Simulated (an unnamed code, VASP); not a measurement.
# KTaO3 in two plane-wave programs

One calculation is typed for both programs; each brings its own data sets and cutoff. How far apart do they land? The cell is taken from a series of runs on this material, whose earlier steps may have relaxed or scaled it; both programs get it as it stands.

Method: plane waves, with VASP 6.6.1 beside it; zone-centre phonons at PBE, in the unnamed code.

**1. Set-up**

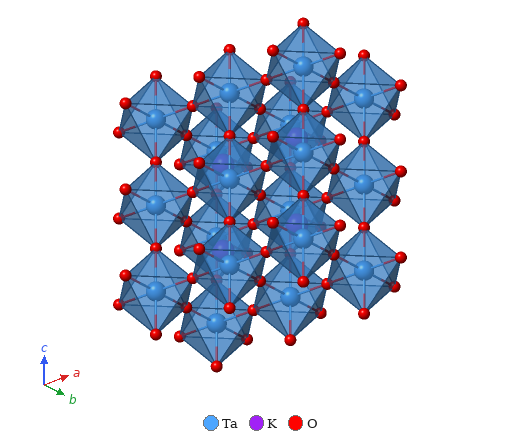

Start, viewed from a free direction; tantalum blue, potassium purple, oxygen red. 2×1×2 cells are drawn. Some periodic images of atoms are drawn too.

**2. VASP: zone-centre phonons, PBE**

Second derivatives magnify differences that forces hide, and they need a tight electronic threshold.

Lines of VASP's logs that name or quote its potential files are left out.

File INCAR:

```
SYSTEM = KTaO3
PREC = Accurate
ENCUT = 520
EDIFF = 1E-08
NELM = 100
ISMEAR = 0
SIGMA = 0.01
LREAL = .FALSE.
ALGO = Normal
GGA = PE
NBANDS = 25
LORBIT = 11
LWAVE = .FALSE.
LCHARG = .FALSE.
KPAR = 2
ISIF = 2
LASPH = .TRUE.
IBRION = 8
LEPSILON = .TRUE.
```

File POSCAR:

```
KTaO3
1.0
    4.0284645437      0.0000000000      0.0000000000
    0.0000000000      4.0284645437      0.0000000000
    0.0000000000      0.0000000000      4.0284645437
Ta K O
1 1 3
Direct
    0.0000000000      0.0000000000      0.0000000000
    0.5000000000      0.5000000000      0.5000000000
    0.0000000000      0.0000000000      0.5000000000
    0.0000000000      0.5000000000      0.0000000000
    0.5000000000      0.0000000000      0.0000000000
```

File KPOINTS:

```
Automatic mesh
0
Gamma
6 6 6
0 0 0
```

The projector-augmented-wave data sets are Ta_pv, K_sv and O (PBE family, release 64).

On the command line:

```sh
$ mpirun -np 2 vasp_std
```

Numbers of over 12 decimals in the logs are rounded to 6 here.

The log of the run:

```text
[banner, memory and clock lines left out]
running    2 mpi-ranks, on    1 nodes
 distrk:  each k-point on    1 cores,    2 groups
 distr:  one band on    1 cores,    1 groups

 POSCAR found type information on POSCAR TaK O
 POSCAR found :  3 types and       5 ions
 LDA part: xc-table for (Slater+PW92), standard interpolation
 POSCAR, INCAR and KPOINTS ok, starting setup
 FFT: planning ... GRIDC
 FFT: planning ... GRID_SOFT
 FFT: planning ... GRID
 WAVECAR not read
 entering main loop
       N       E                     dE             d eps       ncg     rms          rms(c)
DAV:   1     0.326915021281E+03    0.32692E+03   -0.20978E+04  1000   0.151E+03
DAV:   2    -0.306596137023E+02   -0.35757E+03   -0.34947E+03  1176   0.426E+02
DAV:   3    -0.491489589699E+02   -0.18489E+02   -0.18425E+02  1470   0.956E+01
DAV:   4    -0.497487045105E+02   -0.59975E+00   -0.59917E+00  1613   0.111E+01
DAV:   5    -0.497522924639E+02   -0.35880E-02   -0.35871E-02  1349   0.876E-01    0.321E+01
DAV:   6    -0.412654703656E+02    0.84868E+01   -0.40789E+01  1327   0.424E+01    0.124E+01
DAV:   7    -0.411355753721E+02    0.12989E+00   -0.25029E+00  1196   0.963E+00    0.868E+00
DAV:   8    -0.410866405732E+02    0.48935E-01   -0.47201E-01  1302   0.581E+00    0.260E+00
DAV:   9    -0.410683737969E+02    0.18267E-01   -0.39463E-02  1286   0.157E+00    0.416E-01
DAV:  10    -0.410669689443E+02    0.14049E-02   -0.13521E-02  1388   0.747E-01    0.105E-01
DAV:  11    -0.410669866065E+02   -0.17662E-04   -0.95300E-04  1309   0.204E-01    0.306E-02
DAV:  12    -0.410670154043E+02   -0.28798E-04   -0.10487E-04  1299   0.875E-02    0.118E-02
DAV:  13    -0.410670138500E+02    0.15544E-05   -0.12159E-05  1374   0.295E-02    0.457E-03
DAV:  14    -0.410670139832E+02   -0.13322E-06   -0.14008E-06  1323   0.835E-03    0.366E-03
DAV:  15    -0.410670139339E+02    0.49319E-07   -0.11133E-07  1415   0.263E-03    0.560E-04
DAV:  16    -0.410670139106E+02    0.23286E-07   -0.27389E-08  1066   0.113E-03    0.851E-05
DAV:  17    -0.410670139141E+02   -0.34984E-08   -0.11318E-09   842   0.292E-04
   1 F= -.41067014E+02 E0= -.41067014E+02  d E =-.204911E-52
 Linear response reoptimize wavefunctions to high precision
DAV:   1    -0.410670139191E+02   -0.49599E-08   -0.36063E-10   857   0.164E-04
DAV:   2    -0.410670139190E+02    0.19099E-10   -0.77594E-11   705   0.603E-05
 Linear response G [H, r] |phi>, progress :
  Direction:   1
       N       E                     dE             d eps       ncg     rms
RMM:   1    -0.134885109520E+03   -0.13489E+03    0.66775E+02  1644   0.198E+02
RMM:   2    -0.129503055987E+03    0.53821E+01   -0.30141E+01  1678   0.340E+01
RMM:   3    -0.129901321724E+03   -0.39827E+00   -0.35885E+00  1982   0.690E+00
RMM:   4    -0.129979373825E+03   -0.78052E-01   -0.58577E-01  2153   0.225E+00
RMM:   5    -0.130004103549E+03   -0.24730E-01   -0.13653E-01  2232   0.997E-01
RMM:   6    -0.130011427772E+03   -0.73242E-02   -0.40672E-02  2279   0.486E-01
RMM:   7    -0.130013376818E+03   -0.19490E-02   -0.89201E-03  2341   0.259E-01
RMM:   8    -0.130013952481E+03   -0.57566E-03   -0.57170E-03  2395   0.154E-01
RMM:   9    -0.130014155837E+03   -0.20336E-03    0.20952E-03  2403   0.994E-02
RMM:  10    -0.130014180011E+03   -0.24174E-04    0.24922E-04  2338   0.687E-02
RMM:  11    -0.130014226224E+03   -0.46213E-04    0.32644E-04  2226   0.502E-02
RMM:  12    -0.130014250380E+03   -0.24156E-04   -0.66916E-03  2190   0.389E-02
RMM:  13    -0.130014253759E+03   -0.33796E-05   -0.11434E-04  2134   0.320E-02
RMM:  14    -0.130014257244E+03   -0.34843E-05    0.32559E-04  2137   0.277E-02
RMM:  15    -0.130014254186E+03    0.30576E-05    0.46853E-04  2118   0.249E-02
RMM:  16    -0.130014260514E+03   -0.63284E-05    0.78710E-04  2106   0.232E-02
RMM:  17    -0.130014252747E+03    0.77675E-05    0.45949E-04  2093   0.220E-02
RMM:  18    -0.130014249778E+03    0.29688E-05    0.10318E-03  2093   0.213E-02
RMM:  19    -0.130014247645E+03    0.21328E-05    0.15119E-04  2075   0.209E-02
RMM:  20    -0.130014246975E+03    0.67004E-06    0.43454E-04  2072   0.206E-02
 Linear response G [H, r] |phi>, progress :
  Direction:   2
       N       E                     dE             d eps       ncg     rms
RMM:   1    -0.146469385924E+03   -0.14647E+03    0.51717E+02  1639   0.197E+02
RMM:   2    -0.147764241906E+03   -0.12949E+01   -0.31554E+01  1629   0.359E+01
RMM:   3    -0.148207387090E+03   -0.44315E+00   -0.42792E+00  1996   0.779E+00
RMM:   4    -0.148298514124E+03   -0.91127E-01   -0.75293E-01  2189   0.264E+00
RMM:   5    -0.148331035664E+03   -0.32522E-01   -0.17274E-01  2259   0.116E+00
RMM:   6    -0.148340072765E+03   -0.90371E-02   -0.50560E-02  2308   0.556E-01
RMM:   7    -0.148342262775E+03   -0.21900E-02   -0.16539E-02  2378   0.291E-01
RMM:   8    -0.148342920092E+03   -0.65732E-03   -0.84927E-03  2436   0.166E-01
RMM:   9    -0.148343115328E+03   -0.19524E-03    0.23933E-02  2406   0.105E-01
[...]
RMM:   2    -0.838301428473E+00   -0.28766E-01   -0.49686E-02  3684   0.986E-01    0.131E+00
RMM:   3    -0.830107236483E+00    0.81942E-02   -0.27458E-02  3353   0.915E-01    0.749E-01
RMM:   4    -0.857626513112E+00   -0.27519E-01   -0.19432E-02  3488   0.872E-01    0.175E-01
RMM:   5    -0.869686664495E+00   -0.12060E-01   -0.38969E-03  3765   0.275E-01    0.353E-02
[...]
RMM:  10    -0.211626201886E+00   -0.25011E-06   -0.58380E-08  4237   0.607E-04    0.254E-05
RMM:  11    -0.211626215088E+00   -0.13202E-07    0.36056E-07  4619   0.451E-04    0.171E-05
RMM:  12    -0.211626227317E+00   -0.12228E-07   -0.12227E-08  4517   0.366E-04    0.101E-05
RMM:  13    -0.211626217499E+00    0.98176E-08   -0.44089E-08  4594   0.321E-04    0.365E-06
 first order change of Fermi-energy  -0.35468E-01
 force on displaced ion       1 direction 1 :  -0.706  -0.000   0.000
 Born effective charge ion    1 direction 1 :   8.851   0.000   0.000
 Linear response progress:
  Degree of freedom:   2/  4
       N       E                     dE             d eps       ncg     rms          rms(c)
RMM:   1    -0.312471178173E+00   -0.31247E+00    0.18454E-01  3399   0.255E+00
RMM:   2    -0.313549472240E+00   -0.10783E-02   -0.35636E-02  3518   0.643E-01    0.482E-02
RMM:   3    -0.314873490114E+00   -0.13240E-02   -0.67772E-03  3715   0.222E-01    0.257E-02
RMM:   4    -0.315178376360E+00   -0.30489E-03   -0.12230E-03  4035   0.713E-02    0.270E-02
RMM:   5    -0.315218944675E+00   -0.40568E-04   -0.29072E-04  4064   0.322E-02    0.213E-02
RMM:   6    -0.315247771773E+00   -0.28827E-04   -0.47180E-05  3787   0.221E-02    0.121E-02
RMM:   7    -0.315268591137E+00   -0.20819E-04   -0.17117E-05  3903   0.935E-03    0.197E-03
RMM:   8    -0.315276458186E+00   -0.78670E-05    0.10592E-05  4198   0.435E-03    0.582E-04
RMM:   9    -0.315281616843E+00   -0.51587E-05   -0.38612E-06  4170   0.250E-03    0.842E-04
RMM:  10    -0.315280334427E+00    0.12824E-05   -0.11382E-06  4131   0.166E-03    0.374E-04
RMM:  11    -0.315278910003E+00    0.14244E-05    0.21147E-07  4155   0.115E-03    0.113E-04
RMM:  12    -0.315277947209E+00    0.96279E-06   -0.66493E-07  4265   0.888E-04    0.625E-05
RMM:  13    -0.315278407972E+00   -0.46076E-06    0.34863E-07  4224   0.734E-04    0.972E-05
RMM:  14    -0.315277997827E+00    0.41015E-06   -0.79090E-07  4281   0.654E-04    0.154E-05
RMM:  15    -0.315277847956E+00    0.14987E-06   -0.46116E-07  4479   0.590E-04    0.161E-05
RMM:  16    -0.315277980564E+00   -0.13261E-06   -0.36032E-07  4351   0.558E-04    0.240E-05
RMM:  17    -0.315277932892E+00    0.47672E-07   -0.56615E-07  4256   0.537E-04    0.214E-05
RMM:  18    -0.315277948320E+00   -0.15428E-07   -0.59553E-07  3881   0.525E-04    0.313E-05
RMM:  19    -0.315277949186E+00   -0.86602E-09    0.46716E-08  4079   0.518E-04    0.357E-05
 first order change of Fermi-energy   0.12106E-01
 force on displaced ion       2 direction 1 :  -3.832  -0.000   0.000
 Born effective charge ion    2 direction 1 :   1.149   0.000   0.000
 Linear response progress:
  Degree of freedom:   3/  4
       N       E                     dE             d eps       ncg     rms          rms(c)
RMM:   1    -0.371812597915E+00   -0.37181E+00    0.25441E-01  5991   0.264E+00
RMM:   2    -0.367003664762E+00    0.48089E-02   -0.11356E-02  5412   0.423E-01    0.112E-01
RMM:   3    -0.368374082888E+00   -0.13704E-02   -0.20630E-03  5309   0.149E-01    0.556E-02
RMM:   4    -0.369998248858E+00   -0.16242E-02   -0.53043E-04  5251   0.105E-01    0.161E-02
RMM:   5    -0.370083931193E+00   -0.85682E-04   -0.65719E-05  6057   0.296E-02    0.476E-03
RMM:   6    -0.370103409343E+00   -0.19478E-04   -0.10762E-05  6668   0.101E-02    0.248E-03
RMM:   7    -0.370097426558E+00    0.59828E-05   -0.21825E-06  6320   0.528E-03    0.498E-04
RMM:   8    -0.370101423674E+00   -0.39971E-05   -0.12151E-06  6824   0.226E-03    0.305E-04
RMM:   9    -0.370101907889E+00   -0.48421E-06    0.58402E-07  6892   0.133E-03    0.148E-04
RMM:  10    -0.370100923354E+00    0.98453E-06    0.14508E-06  7122   0.908E-04    0.633E-05
RMM:  11    -0.370100734020E+00    0.18933E-06   -0.11532E-06  7300   0.686E-04    0.415E-05
RMM:  12    -0.370100812488E+00   -0.78468E-07   -0.65206E-07  7309   0.576E-04    0.188E-05
RMM:  13    -0.370100856455E+00   -0.43967E-07    0.18055E-07  7467   0.514E-04    0.119E-05
RMM:  14    -0.370100876111E+00   -0.19656E-07   -0.47059E-07  7284   0.475E-04    0.108E-05
RMM:  15    -0.370100898839E+00   -0.22728E-07   -0.15020E-07  7207   0.452E-04    0.441E-06
RMM:  16    -0.370100897415E+00    0.14234E-08   -0.17538E-08  7197   0.437E-04    0.246E-06
 first order change of Fermi-energy   0.94285E-01
 force on displaced ion       3 direction 1 :  -4.824   0.000   0.000
 Born effective charge ion    3 direction 1 :  -1.675   0.000   0.000
 Linear response progress:
  Degree of freedom:   4/  4
       N       E                     dE             d eps       ncg     rms          rms(c)
RMM:   1    -0.379845551239E+00   -0.37985E+00    0.36548E-01  3885   0.283E+00
RMM:   2    -0.375204854645E+00    0.46407E-02   -0.95604E-03  3342   0.470E-01    0.193E-01
RMM:   3    -0.376520776584E+00   -0.13159E-02   -0.28803E-03  3129   0.230E-01    0.107E-01
RMM:   4    -0.378674848571E+00   -0.21541E-02   -0.12447E-03  3290   0.158E-01    0.394E-02
RMM:   5    -0.379088863424E+00   -0.41401E-03   -0.12175E-04  3594   0.515E-02    0.581E-03
RMM:   6    -0.379114397376E+00   -0.25534E-04   -0.24891E-05  3804   0.162E-02    0.344E-03
RMM:   7    -0.379092186467E+00    0.22211E-04   -0.48523E-06  3709   0.780E-03    0.692E-04
RMM:   8    -0.379099590927E+00   -0.74045E-05    0.28537E-06  4108   0.298E-03    0.362E-04
RMM:   9    -0.379101069749E+00   -0.14788E-05    0.27465E-06  4190   0.160E-03    0.200E-04
RMM:  10    -0.379100355259E+00    0.71449E-06    0.24580E-06  4105   0.102E-03    0.462E-05
RMM:  11    -0.379100028615E+00    0.32664E-06   -0.80958E-07  4442   0.680E-04    0.228E-05
RMM:  12    -0.379100048013E+00   -0.19398E-07   -0.14254E-07  4400   0.516E-04    0.152E-05
RMM:  13    -0.379100160937E+00   -0.11292E-06    0.56324E-07  4461   0.428E-04    0.697E-06
RMM:  14    -0.379100135999E+00    0.24938E-07    0.36368E-07  4520   0.375E-04    0.557E-06
RMM:  15    -0.379100136689E+00   -0.69073E-09   -0.24423E-07  4371   0.344E-04    0.221E-06
RMM:  16    -0.379100136788E+00   -0.98664E-10    0.21849E-07  4347   0.326E-04    0.227E-06
RMM:  17    -0.379100139791E+00   -0.30030E-08   -0.11601E-07  4195   0.315E-04    0.119E-06
RMM:  18    -0.379100142044E+00   -0.22533E-08    0.16547E-08  4153   0.308E-04    0.930E-07
 first order change of Fermi-energy  -0.75285E-01
 force on displaced ion       3 direction 3 :  -0.000   0.000  -9.448
 Born effective charge ion    3 direction 3 :   0.000   0.000  -6.675
 Born effective charges drift removed
 Linear response finished
```

(Continued in part 2 of 3.)

[Lines on the potential files, build, host, timing and source positions are cut from VASP's logs without a mark.]

[Logs are printed without paths, hosts, clocks, repeated set-up lines and the standing remarks that a program may print on its own settings, such as how far it seeks lower states.]

[Hosts, paths, dates, database ids (printed as entryN), source tags and the programs' standing remarks are cut or masked in the printed files.]
